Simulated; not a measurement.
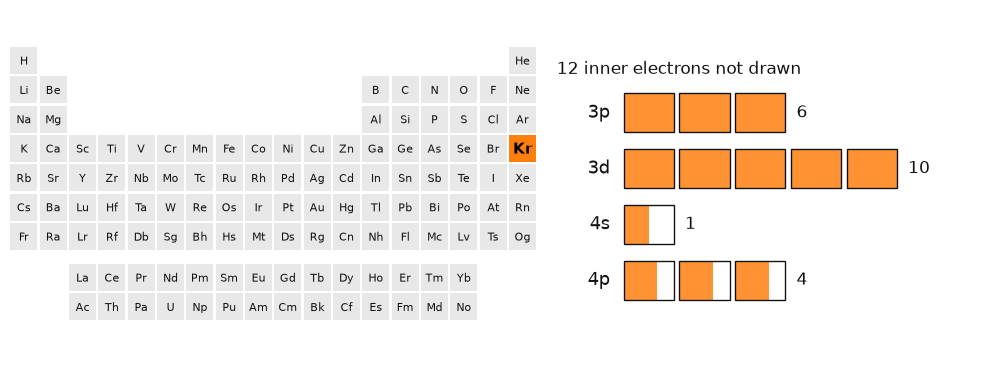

Left, the place of krypton in the periodic table; right, the outer shells as the input fills them: a box for each of the 2l + 1 orbitals, shaded by the share of the shell that is filled, with the electron count at the right.

Run report: Kr³⁺, atomic calculation

- system: the krypton ion Kr³⁺ in the configuration [Ar] 3d10 4s1 4p4 (4p1/2: 2, 4p3/2: 2).
- method: Dirac Kohn-Sham, PBE, spin-unpolarised, spherical densities, finite nucleus (the in-house radial solver)

**Input**
```
Z 36
configuration [Ar] 3d10 4s1 4p2 4p2
relativity Dirac
functional pbe,pbe
spin unpolarised
j_filling energy
nucleus finite rms 4.1884 fm
c 137.035999084
```

Energies in input and log are in hartree, lengths in bohr (the nuclear radius in fm).

**Log**
```
1s1/2   1   2.0000        -521.69219991
2s1/2   1   2.0000         -70.03445502
2p1/2   1   2.0000         -63.44079437
2p3/2   1   4.0000         -61.46219868
3s1/2   1   2.0000         -11.23257743
3p1/2   1   2.0000          -8.90302743
3p3/2   1   4.0000          -8.61150415
3d3/2   1   4.0000          -4.55073492
3d5/2   1   6.0000          -4.50257753
4s1/2   1   1.0000          -2.19751952
4p1/2   1   2.0000          -1.63689521
4p3/2   1   2.0000          -1.60362184
Etot -2787.083120458189
Ekin 2862.212270384419
Encl -6685.033887405132
Eh 1131.0407597652932
Exc -95.30226320276893
err 2.2315116622350315e-09
it 14
```

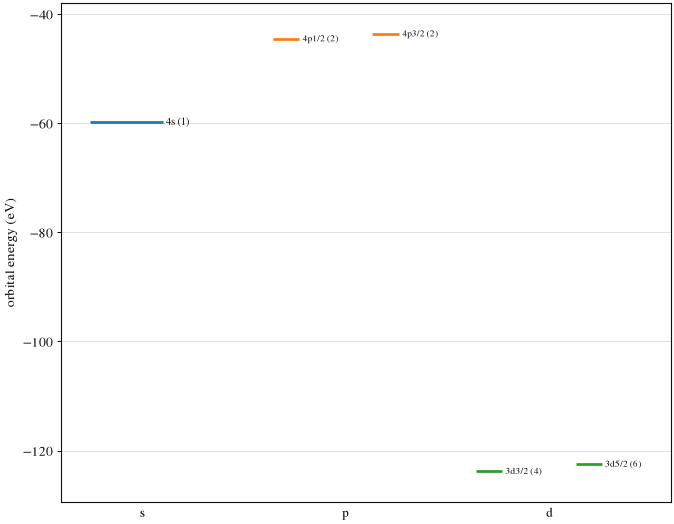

The outer levels are drawn by angular momentum (occupations in brackets, the lower j at the left of each column). The highest occupied level is 4p3/2 at −43.6 eV. From the top down the occupied levels run 4p3/2 (−43.6 eV), 4p1/2 (−44.5 eV), 4s (−59.8 eV), 3d5/2 (−122.5 eV), 3d3/2 (−123.8 eV). Spin-orbit splittings: 4p 0.905 eV, 3d 1.31 eV.

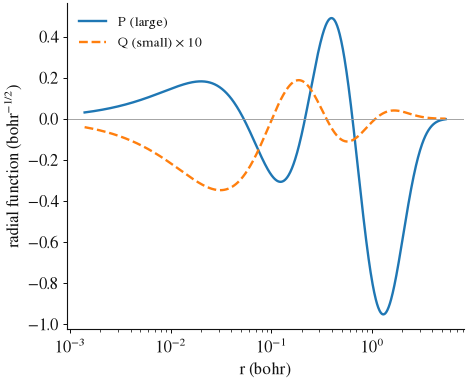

The large and small radial components of the 4s1/2 spinor. The spinor has κ = −1: the large component has l = 0 and 3 radial nodes (r = 0.0531, 0.216 and 0.641 bohr), the small one has l = 1. The small component carries 0.015 % of the norm; ⟨r⟩ = 1.46 bohr and the eigenvalue is −59.8 eV.

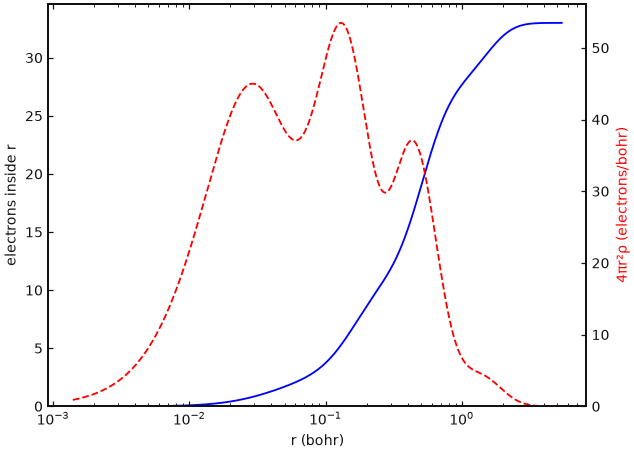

The number of electrons inside radius r (solid) and the radial density 4πr²ρ (dashed). The count levels off at 33 electrons. Half of them lie within 0.435 bohr, 90 % within 1.38 bohr and 99 % within 2.56 bohr. The radial density has minima at 0.0604 and 0.274 bohr, where the count stands at 2.1 and 11.0; these part the shells that the density resolves.

**Key numbers**

| quantity | value |
| --- | --- |
| outcome | converged |
| total energy | −2787.0831 hartree |
| kinetic energy | 2862.2123 hartree |
| electron–nucleus energy | −6685.0339 hartree |
| Hartree energy | 1131.0408 hartree |
| exchange–correlation energy | −95.302263 hartree |
| radius at density 0.001 e/bohr³ | 3.30 bohr |
| SCF iterations | 14 |
| hardware | 1 CPU thread, shared host |

Time and hardware: the run behind this needed 0.13 s on one thread (processor not recorded).
